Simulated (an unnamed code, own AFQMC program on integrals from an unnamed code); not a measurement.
# SiH3O (quartet): quantum Monte Carlo beside coupled cluster, cc-pVDZ

How near does AFQMC come to the top of the ladder for SiH3O (quartet)?

Computed with the unnamed code, Gaussian basis, and an in-house AFQMC program on its integrals; all values are calculated. Level: cc-pVDZ, frozen cores.

Plan: PBE (unrestricted); r2SCAN (unrestricted); PBE0 (unrestricted); B3LYP (unrestricted); wB97M-V (unrestricted); B2PLYP (unrestricted); CCSD(T) on UHF; CCSDT(Q) on UHF; CCSD(T) on UHF; CCSD(T) on UHF; PBE (unrestricted); r2SCAN (unrestricted); PBE0 (unrestricted); B3LYP (unrestricted); wB97M-V (unrestricted); B2PLYP (unrestricted); Phaseless AFQMC, CISD trial on UHF; Phaseless AFQMC, single-determinant trial on UHF; Free-projection AFQMC, CISD trial on UHF.

## 1. The system

The geometry is a PBE0/def2-TZVP stationary point (not a proven minimum) of the parent state, kept for this charge and spin.

5 atoms, charge 0, spin multiplicity 4.

Atoms are counted from 1 here; the program's logs count them from 0.

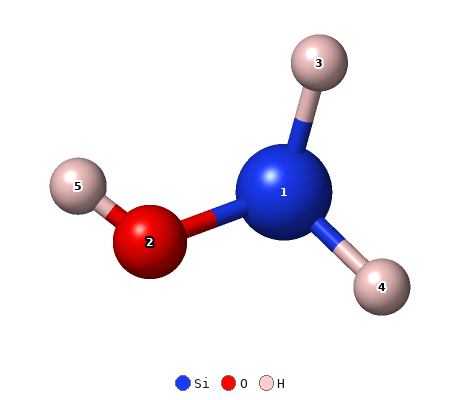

The structure; silicon blue, oxygen red, hydrogen pink; atoms are numbered from 1 in the order of the file.

Coordinates:

```
Si   -0.0866   -0.0323    0.5791
O     0.0885    0.0997   -1.0586
H     0.6425   -1.2281    1.1084
H     0.4860    1.2186    1.1449
H    -0.1194   -0.6729   -1.5864
```

## 2. PBE (unrestricted)

in.yaml

```yaml
crystal:
  periodic: [false, false, false]
  atoms:
    - {symbol: Si, position_ang: [-0.086624, -0.032276, 0.579137]}
    - {symbol: O, position_ang: [0.088491, 0.099651, -1.058633]}
    - {symbol: H, position_ang: [0.642493, -1.228094, 1.108382]}
    - {symbol: H, position_ang: [0.485976, 1.218586, 1.144898]}
    - {symbol: H, position_ang: [-0.119403, -0.672933, -1.586426]}
basis:
  gaussian: {orbitals: cc-pVDZ}
magnetization: {spin_polarized: true, initial_magnetization: 3}
hamiltonian: {xc: {name: PBE}}
output: {orbitals: {seedname: orbitals}}
```

Run with:

```
$ dft run in.yaml --threads 1 --pin off --events-out ev --progress --plain --max-ram 8192MiB --backend cpu
```

The log of the run:

```text
Functional definition: PBE
  name "PBE"
  cite "Perdew, Burke & Ernzerhof, Phys. Rev. Lett. 77, 3865 (1996) doi:10.1103/PhysRevLett.77.3865"
  parent pbe
  parameter kappa = 0.804
  parameter beta = 0.06672455060314922
  exchange = pbe_x(kappa = kappa, mu = beta*pi^2/3)
  correlation = pbe_c(beta = beta)
547 factors; their error is unknown
mean field evaluation 1: about -9954.1269 eV, gradient 3.7e1 eV
mean field evaluation 2: about -9890.7834 eV, gradient 1.1e2 eV
mean field evaluation 4: about -9953.7356 eV, gradient 2.7e1 eV
mean field evaluation 8: about -9959.3998 eV, gradient 3.3e-1 eV
mean field evaluation 16: about -9959.3830 eV, gradient 2.6e-3 eV
mean field evaluation 32: about -9958.5920 eV, gradient 3.0e0 eV
mean field -9959.38295953 eV, -366.0005730507 hartree, gradient 8.1e-5 eV, S^2 3.752639; 6 other end points of the search recorded, 0 dependent functions left out
reference -9959.38299177 eV, -366.0005742352 hartree; 14, 11 occupied and 33, 36 virtual orbitals, 547 factors
Total energy: -9959.38299177 eV, -366.0005742352 hartree
```

Wall time 1.5 s (1 thread of AMD EPYC 7R13 (Zen 3), shared host); peak memory 1.6 GiB.

From the report: ⟨S²⟩ of the determinant 3.753 (pure quartet: 3.75).

## 3. r2SCAN (unrestricted)

Changes to in.yaml since step 2:

```diff
@@ -11,3 +11,2 @@
 magnetization: {spin_polarized: true, initial_magnetization: 3}
-hamiltonian: {xc: {name: PBE}}
-output: {orbitals: {seedname: orbitals}}
+hamiltonian: {xc: {name: r2SCAN}}
```

Same command.

The log of the run:

```text
Functional definition: r2SCAN
  name "r2SCAN"
  cite "Furness, Kaplan, Ning, Perdew & Sun, J. Phys. Chem. Lett. 11, 8208 (2020) doi:10.1021/acs.jpclett.0c02405"
  cite "Furness, Kaplan, Ning, Perdew & Sun, J. Phys. Chem. Lett. 11, 9248 (2020) doi:10.1021/acs.jpclett.0c03077"
  parent r2scan
  parameter k0 = 0.174
  parameter k1 = 0.065
  parameter a1 = 4.9479
  exchange = r2scan_x(k0 = k0, k1 = k1, a1 = a1)
  correlation = r2scan_c
547 factors; their error is unknown
mean field evaluation 1: about -9959.2633 eV, gradient 3.4e1 eV
mean field evaluation 2: about -9915.2280 eV, gradient 9.7e1 eV
mean field evaluation 4: about -9960.6298 eV, gradient 2.2e1 eV
mean field evaluation 8: about -9963.8595 eV, gradient 1.6e-1 eV
mean field evaluation 16: about -9963.8432 eV, gradient 8.8e-4 eV
mean field -9963.84319302 eV, -366.1644836080 hartree, gradient 4.0e-5 eV, S^2 3.757053; 3 other end points of the search recorded, 0 dependent functions left out
reference -9963.84320349 eV, -366.1644839928 hartree; 14, 11 occupied and 33, 36 virtual orbitals, 547 factors
Total energy: -9963.84320349 eV, -366.1644839928 hartree
```

It took 2.4 s on 1 thread of AMD EPYC 7R13 (Zen 3), shared host; peak memory 1.6 GiB.

From the report: ⟨S²⟩ of the determinant 3.757 (pure quartet: 3.75).

## 4. PBE0 (unrestricted)

Changes to in.yaml since step 3:

```diff
@@ -11,2 +11,3 @@
 magnetization: {spin_polarized: true, initial_magnetization: 3}
-hamiltonian: {xc: {name: r2SCAN}}
+hamiltonian: {xc: {name: PBE0}}
+output: {orbitals: {seedname: orbitals}}
```

Launched as before.

The log of the run, cut to the lines that bear on the results:

```text
Functional definition: PBE0
  name "PBE0"
  cite "Adamo & Barone, J. Chem. Phys. 110, 6158 (1999) doi:10.1063/1.478522"
  cite "Perdew, Burke & Ernzerhof, Phys. Rev. Lett. 77, 3865 (1996) doi:10.1103/PhysRevLett.77.3865"
  parent pbe
[...]
440 factors; integrals over basis functions are off by at most 1.1e-3 eV
[...]
mean field -9959.84173947 eV, -366.0174329025 hartree, gradient 3.6e-5 eV, S^2 3.757740; 4 other end points of the search recorded, 0 dependent functions left out
reference -9959.84176355 eV, -366.0174337874 hartree; 14, 11 occupied and 33, 36 virtual orbitals, 440 factors
Total energy: -9959.84176355 eV, -366.0174337874 hartree
```

Run time: 2 s. Hardware: 1 thread of AMD EPYC 7R13 (Zen 3), shared host; peak memory 1.6 GiB.

From the report: ⟨S²⟩ of the determinant 3.758 (pure quartet: 3.75).

## 5. B3LYP (unrestricted)

Changes to in.yaml since step 4:

```diff
@@ -11,3 +11,2 @@
 magnetization: {spin_polarized: true, initial_magnetization: 3}
-hamiltonian: {xc: {name: PBE0}}
-output: {orbitals: {seedname: orbitals}}
+hamiltonian: {xc: {name: B3LYP}}
```

Launched as before.

The log of the run, cut to the lines that bear on the results:

```text
Functional definition: B3LYP
  name "B3LYP"
  cite "Stephens, Devlin, Chabalowski & Frisch, J. Phys. Chem. 98, 11623 (1994) doi:10.1021/j100096a001"
  cite "Becke, Phys. Rev. A 38, 3098 (1988) doi:10.1103/PhysRevA.38.3098"
  cite "Lee, Yang & Parr, Phys. Rev. B 37, 785 (1988) doi:10.1103/PhysRevB.37.785"
  cite "Vosko, Wilk & Nusair, Can. J. Phys. 58, 1200 (1980) doi:10.1139/p80-159"
[...]
440 factors; integrals over basis functions are off by at most 1.1e-3 eV
[...]
mean field -9965.95406689 eV, -366.2420567919 hartree, gradient 3.1e-5 eV, S^2 3.757198; 4 other end points of the search recorded, 0 dependent functions left out
reference -9965.95427120 eV, -366.2420643002 hartree; 14, 11 occupied and 33, 36 virtual orbitals, 440 factors
Total energy: -9965.95427120 eV, -366.2420643002 hartree
```

Wall time 1.6 s (1 thread of AMD EPYC 7R13 (Zen 3), shared host); peak memory 1.6 GiB.

From the report: ⟨S²⟩ of the determinant 3.757 (pure quartet: 3.75).

## 6. wB97M-V (unrestricted)

Changes to in.yaml since step 5:

```diff
@@ -11,2 +11,3 @@
 magnetization: {spin_polarized: true, initial_magnetization: 3}
-hamiltonian: {xc: {name: B3LYP}}
+hamiltonian: {xc: {name: wB97M-V}}
+output: {orbitals: {seedname: orbitals}}
```

Same command.

The log of the run, cut to the lines that bear on the results:

```text
Functional definition: wB97M-V
  name "wB97M-V"
  cite "Mardirossian & Head-Gordon, J. Chem. Phys. 144, 214110 (2016) doi:10.1063/1.4952647"
  cite "Becke, J. Chem. Phys. 107, 8554 (1997) doi:10.1063/1.475007"
  cite "Vydrov & Van Voorhis, J. Chem. Phys. 133, 244103 (2010) doi:10.1063/1.3521275"
  # Of w^i u^j: cxij and so on, Table III.
[...]
  gx(w, u) = 1 - cx + cx01*u + cx10*w
  gss(w, u) = css00 + css04*u^4 + css10*w + css20*w^2 + css43*w^4*u^3
  gos(w, u) = cos00 + cos10*w + (cos20 + cos21*u)*w^2 + (cos60 + cos61*u)*w^6
[...]
      + integral(e_c_pw_mod_opposite_spin*gos(b97_w_opposite, b97_u_opposite)) + vv10(b, c)
440 factors; integrals over basis functions are off by at most 1.1e-3 eV
148 factors; integrals over basis functions are off by at most 9.3e-6 eV
[...]
mean field -9963.50112424 eV, -366.1519128121 hartree, gradient 2.1e-5 eV, S^2 3.759167; 4 other end points of the search recorded, 0 dependent functions left out
reference -9963.50115630 eV, -366.1519139904 hartree; 14, 11 occupied and 33, 36 virtual orbitals, 440 factors
Total energy: -9963.50115630 eV, -366.1519139904 hartree
```

It took 9 s on 1 thread of AMD EPYC 7R13 (Zen 3), shared host; peak memory 1.6 GiB.

From the report: ⟨S²⟩ of the determinant 3.759 (pure quartet: 3.75).

## 7. B2PLYP (unrestricted)

Changes to in.yaml since step 6:

```diff
@@ -11,3 +11,3 @@
 magnetization: {spin_polarized: true, initial_magnetization: 3}
-hamiltonian: {xc: {name: wB97M-V}}
-output: {orbitals: {seedname: orbitals}}
+hamiltonian: {xc: {name: B2PLYP}}
+correlation: {electrons: outside_noble_gas}
```

The command is unchanged.

The log of the run, cut to the lines that bear on the results:

```text
Functional definition: B2PLYP
  name "B2PLYP"
  cite "Grimme, J. Chem. Phys. 124, 034108 (2006) doi:10.1063/1.2148954"
  cite "Becke, Phys. Rev. A 38, 3098 (1988) doi:10.1103/PhysRevA.38.3098"
  cite "Lee, Yang & Parr, Phys. Rev. B 37, 785 (1988) doi:10.1103/PhysRevB.37.785"
[...]
440 factors; integrals over basis functions are off by at most 1.1e-3 eV
[...]
mean field -9957.36310298 eV, -365.9263446914 hartree, gradient 1.4e-6 eV, S^2 3.757388; 3 other end points of the search recorded, 0 dependent functions left out
6 core orbitals not correlated: weight in the atoms' cores, before any rotation towards them, 1.000 or more for the frozen orbitals, at most 0.000 for the correlated occupied ones
reference -9957.36323557 eV, -365.9263495638 hartree; 8, 5 occupied and 33, 36 virtual orbitals, 440 factors
second order -8.32856232 eV of doubles, -0.00000000 eV of singles
Total energy: -9959.61194739 eV, -366.0089881992 hartree
```

Wall time 2 s (1 thread of AMD EPYC 7R13 (Zen 3), shared host); peak memory 1.6 GiB.

From the report: ⟨S²⟩ of the determinant 3.757 (pure quartet: 3.75).

## 8. CCSD(T) on UHF

Changes to in.yaml since step 7:

```diff
@@ -11,3 +11,2 @@
 magnetization: {spin_polarized: true, initial_magnetization: 3}
-hamiltonian: {xc: {name: B2PLYP}}
-correlation: {electrons: outside_noble_gas}
+correlation: {method: ccsd_t, electrons: outside_noble_gas, hamiltonian_folder: ham}
```

Run with:

```
$ dft run in.yaml --threads 1 --pin off --events-out ev --progress --plain --max-ram 24576MiB --backend cuda --devices 0, --max-vram 18GiB
```

The log of the run, cut to the lines that bear on the results:

```text
Functional definition: HF
  name "HF"
  cite "Fock, Z. Phys. 61, 126 (1930) doi:10.1007/BF01340294"
  parent pbe
[...]
440 factors; integrals over basis functions are off by at most 1.1e-3 eV
[...]
mean field -9939.40998930 eV, -365.2665799328 hartree, gradient 2.8e-6 eV, S^2 3.759466; 16 other end points of the search recorded, 0 dependent functions left out
determinant -9939.40998930 eV, -365.2665799328 hartree, with singles and doubles -9946.82036458 eV, -365.5389062015 hartree
determinant -9938.51535844 eV, -365.2337028549 hartree, with singles and doubles -9946.74040581 eV, -365.5359677708 hartree
determinant -9938.47756185 eV, -365.2323138560 hartree, with singles and doubles -9946.82733963 eV, -365.5391625295 hartree
determinant -9938.45105185 eV, -365.2313396314 hartree, with singles and doubles -9946.09099119 eV, -365.5121022235 hartree
[...]
determinant -9936.42817207 eV, -365.1570001708 hartree, with singles and doubles -9944.02200420 eV, -365.4360683542 hartree
determinant -9939.40998930 eV, -365.2665799328 hartree, with singles and doubles -9946.89745707 eV, -365.5417392981 hartree
determinant -9938.51535844 eV, -365.2337028549 hartree, with singles and doubles -9946.79508354 eV, -365.5379771401 hartree
determinant -9938.47756185 eV, -365.2323138560 hartree, with singles and doubles -9946.85581705 eV, -365.5402090556 hartree
6 core orbitals not correlated: weight in the atoms' cores, before any rotation towards them, 1.000 or more for the frozen orbitals, at most 0.000 for the correlated occupied ones
reference -9938.47756185 eV, -365.2323138560 hartree; 8, 5 occupied and 33, 36 virtual orbitals, 440 factors
second order -7.63997903 eV of doubles, -0.00000000 eV of singles
cycle   1  -8.37825671 eV  change   -1.5e-6 eV  update   5.5e-6
perturbative correction -0.30897642 eV, -0.0113546741 hartree
Total energy: -9947.16479499 eV, -365.5515637854 hartree
```

It took 19 s on 1 × NVIDIA H100 80GB HBM3 with 1 thread of AMD EPYC 7R13 (Zen 3), shared host; peak host memory 1.6 GiB.

From the report: ⟨S²⟩ of the determinant 3.787 (pure quartet: 3.75); correlation -8.6872 eV; T1 0.059; largest double amplitude 0.10.

This run also writes the integrals to the folder ham.

## 9. CCSDT(Q) on UHF

Changes to in.yaml since step 8:

```diff
@@ -11,2 +11,2 @@
 magnetization: {spin_polarized: true, initial_magnetization: 3}
-correlation: {method: ccsd_t, electrons: outside_noble_gas, hamiltonian_folder: ham}
+correlation: {method: ccsdt_q, electrons: outside_noble_gas}
```

Launched as before.

The log of the run, cut to the lines that bear on the results:

```text
Functional definition: HF
  name "HF"
  cite "Fock, Z. Phys. 61, 126 (1930) doi:10.1007/BF01340294"
  parent pbe
[...]
865 factors; integrals over basis functions are off by at most 1.8e-7 eV
[...]
mean field -9939.41013974 eV, -365.2665854612 hartree, gradient 2.8e-6 eV, S^2 3.759465; 16 other end points of the search recorded, 0 dependent functions left out
determinant -9939.41013974 eV, -365.2665854612 hartree, with singles and doubles -9946.82049316 eV, -365.5389109264 hartree
determinant -9938.51550089 eV, -365.2337080900 hartree, with singles and doubles -9946.74053571 eV, -365.5359725443 hartree
determinant -9938.47770071 eV, -365.2323189590 hartree, with singles and doubles -9946.82747037 eV, -365.5391673344 hartree
determinant -9938.45119836 eV, -365.2313450154 hartree, with singles and doubles -9946.09112259 eV, -365.5121070525 hartree
[...]
determinant -9939.41013974 eV, -365.2665854612 hartree, with singles and doubles -9946.89758293 eV, -365.5417439235 hartree
determinant -9938.51550089 eV, -365.2337080900 hartree, with singles and doubles -9946.79521149 eV, -365.5379818423 hartree
determinant -9938.47770071 eV, -365.2323189590 hartree, with singles and doubles -9946.85594586 eV, -365.5402137891 hartree
6 core orbitals not correlated: weight in the atoms' cores, before any rotation towards them, 1.000 or more for the frozen orbitals, at most 0.000 for the correlated occupied ones
reference -9938.47770071 eV, -365.2323189590 hartree; 8, 5 occupied and 33, 36 virtual orbitals, 865 factors
second order -7.64000131 eV of doubles, -0.00000000 eV of singles
cycle   1  -7.85167260 eV  change   -2.1e-1 eV  update   1.1e-1
[...]
cycle  35  -8.74444865 eV  change   -1.1e-6 eV  update   7.8e-7
perturbative correction -0.04851949 eV, -0.0017830583 hartree
Total energy: -9947.27066885 eV, -365.5554545780 hartree
```

Wall time 29 s (1 × NVIDIA H100 80GB HBM3 with 1 thread of AMD EPYC 7R13 (Zen 3), shared host); peak host memory 1.6 GiB.

From the report: ⟨S²⟩ of the determinant 3.787 (pure quartet: 3.75); correlation -8.7930 eV; T1 0.075; largest double amplitude 0.16.

## 10. CCSD(T) on UHF

Changes to in.yaml since step 9:

```diff
@@ -9,4 +9,4 @@
 basis:
-  gaussian: {orbitals: cc-pVDZ}
+  gaussian: {orbitals: def2-TZVPP}
 magnetization: {spin_polarized: true, initial_magnetization: 3}
-correlation: {method: ccsdt_q, electrons: outside_noble_gas}
+correlation: {method: ccsd_t, electrons: outside_noble_gas}
```

Launched as before.

The log of the run, cut to the lines that bear on the results:

```text
Functional definition: HF
  name "HF"
  cite "Fock, Z. Phys. 61, 126 (1930) doi:10.1007/BF01340294"
  parent pbe
[...]
673 factors; integrals over basis functions are off by at most 1.3e-3 eV
[...]
mean field -9941.18167030 eV, -365.3316880086 hartree, gradient 2.0e-6 eV, S^2 3.760119; 17 other end points of the search recorded, 0 dependent functions left out
determinant -9941.18167030 eV, -365.3316880086 hartree, with singles and doubles -9950.44677834 eV, -365.6721744489 hartree
determinant -9940.38954988 eV, -365.3025781202 hartree, with singles and doubles -9950.55523956 eV, -365.6761603252 hartree
determinant -9940.27369608 eV, -365.2983205714 hartree, with singles and doubles -9950.62655161 eV, -365.6787809948 hartree
determinant -9940.23279051 eV, -365.2968173194 hartree, with singles and doubles -9949.68441852 eV, -365.6441582421 hartree
[...]
determinant -9941.18167030 eV, -365.3316880086 hartree, with singles and doubles -9950.47455810 eV, -365.6731953362 hartree
determinant -9940.38954988 eV, -365.3025781202 hartree, with singles and doubles -9950.53651929 eV, -365.6754723679 hartree
determinant -9940.27369608 eV, -365.2983205714 hartree, with singles and doubles -9950.56406259 eV, -365.6764845655 hartree
6 core orbitals not correlated: weight in the atoms' cores, before any rotation towards them, 1.000 or more for the frozen orbitals, at most 0.000 for the correlated occupied ones
reference -9940.27369608 eV, -365.2983205714 hartree; 8, 5 occupied and 101, 104 virtual orbitals, 673 factors
second order -9.62589870 eV of doubles, -0.00000000 eV of singles
cycle   1  -9.75676417 eV  change   -2.2e-1 eV  update   9.7e-2
[...]
cycle  19  -10.29036891 eV  change   -2.6e-6 eV  update   5.8e-6
perturbative correction -0.48784882 eV, -0.0179281135 hartree
WARN: these amplitudes may be one of several solutions (largest doubles amplitude 0.06, level shift 0.39 eV)
Total energy: -9951.05191381 eV, -365.6944127671 hartree
```

Wall time 24 s (1 × NVIDIA H100 80GB HBM3 with 1 thread of AMD EPYC 7R13 (Zen 3), shared host); peak host memory 1.6 GiB.

From the report: ⟨S²⟩ of the determinant 3.796 (pure quartet: 3.75); correlation -10.7782 eV; T1 0.045; largest double amplitude 0.06. The report flags that the cluster equations may have other roots.

## 11. CCSD(T) on UHF

Changes to in.yaml since step 10:

```diff
@@ -9,3 +9,3 @@
 basis:
-  gaussian: {orbitals: def2-TZVPP}
+  gaussian: {orbitals: "def2-QZVPP.json"}
 magnetization: {spin_polarized: true, initial_magnetization: 3}
```

Same command.

The log of the run, cut to the lines that bear on the results:

```text
Functional definition: HF
  name "HF"
  cite "Fock, Z. Phys. 61, 126 (1930) doi:10.1007/BF01340294"
  parent pbe
[...]
1295 factors; integrals over basis functions are off by at most 6.2e-4 eV
[...]
mean field -9941.69421215 eV, -365.3505235740 hartree, gradient 9.4e-6 eV, S^2 3.760140; 18 other end points of the search recorded, 0 dependent functions left out
determinant -9941.69421215 eV, -365.3505235740 hartree, with singles and doubles -9951.63010485 eV, -365.7156608961 hartree
determinant -9940.86837950 eV, -365.3201747840 hartree, with singles and doubles -9951.77348446 eV, -365.7209299995 hartree
determinant -9940.75225679 eV, -365.3159073532 hartree, with singles and doubles -9951.83552728 eV, -365.7232100310 hartree
determinant -9940.75031505 eV, -365.3158359954 hartree, with singles and doubles -9950.77253013 eV, -365.6841456064 hartree
[...]
determinant -9941.69421215 eV, -365.3505235740 hartree, with singles and doubles -9951.56017721 eV, -365.7130911027 hartree
determinant -9940.86837950 eV, -365.3201747840 hartree, with singles and doubles -9951.65051323 eV, -365.7164108902 hartree
determinant -9940.75225679 eV, -365.3159073532 hartree, with singles and doubles -9951.67089238 eV, -365.7171598100 hartree
6 core orbitals not correlated: weight in the atoms' cores, before any rotation towards them, 1.000 or more for the frozen orbitals, at most 0.000 for the correlated occupied ones
reference -9940.75225679 eV, -365.3159073532 hartree; 8, 5 occupied and 203, 206 virtual orbitals, 1295 factors
second order -10.35820643 eV of doubles, -0.00000000 eV of singles
cycle   1  -10.37496651 eV  change   -8.3e-2 eV  update   1.0e-1
[...]
cycle  20  -10.91863287 eV  change    9.3e-6 eV  update   1.4e-5
perturbative correction -0.54974617 eV, -0.0202027990 hartree
WARN: these amplitudes may be one of several solutions (largest doubles amplitude 0.06, level shift 0.27 eV)
Total energy: -9952.22063583 eV, -365.7373625095 hartree
```

It took 46 s on 1 × NVIDIA H100 80GB HBM3 with 1 thread of AMD EPYC 7R13 (Zen 3), shared host; peak host memory 1.6 GiB.

From the report: ⟨S²⟩ of the determinant 3.797 (pure quartet: 3.75); correlation -11.4684 eV; T1 0.045; largest double amplitude 0.06. The report flags that the cluster equations may have other roots.

## 12. PBE (unrestricted)

Changes to in.yaml since step 11:

```diff
@@ -9,4 +9,5 @@
 basis:
-  gaussian: {orbitals: "def2-QZVPP.json"}
+  gaussian: {orbitals: def2-TZVP}
 magnetization: {spin_polarized: true, initial_magnetization: 3}
-correlation: {method: ccsd_t, electrons: outside_noble_gas}
+hamiltonian: {xc: {name: PBE}}
+output: {orbitals: {seedname: orbitals}}
```

Run with:

```
$ dft run in.yaml --threads 1 --pin off --events-out ev --progress --plain --max-ram 8192MiB --backend cpu
```

The log of the run:

```text
Functional definition: PBE
  name "PBE"
  cite "Perdew, Burke & Ernzerhof, Phys. Rev. Lett. 77, 3865 (1996) doi:10.1103/PhysRevLett.77.3865"
  parent pbe
  parameter kappa = 0.804
  parameter beta = 0.06672455060314922
  exchange = pbe_x(kappa = kappa, mu = beta*pi^2/3)
  correlation = pbe_c(beta = beta)
535 factors; their error is unknown
mean field evaluation 1: about -9954.3371 eV, gradient 4.4e1 eV
mean field evaluation 2: about -9874.2188 eV, gradient 1.2e2 eV
mean field evaluation 4: about -9954.1437 eV, gradient 3.1e1 eV
mean field evaluation 8: about -9961.1494 eV, gradient 2.8e-1 eV
mean field evaluation 16: about -9961.1417 eV, gradient 1.7e-2 eV
mean field evaluation 32: about -9960.9678 eV, gradient 5.3e0 eV
mean field -9961.14168398 eV, -366.0652049821 hartree, gradient 1.1e-5 eV, S^2 3.752938; 6 other end points of the search recorded, 0 dependent functions left out
reference -9961.14172452 eV, -366.0652064719 hartree; 14, 11 occupied and 72, 75 virtual orbitals, 535 factors
Total energy: -9961.14172452 eV, -366.0652064719 hartree
```

It took 2.5 s on 1 thread of AMD EPYC 7R13 (Zen 3), shared host; peak memory 1.6 GiB.

From the report: ⟨S²⟩ of the determinant 3.753 (pure quartet: 3.75).

[end of part 1 of 2]
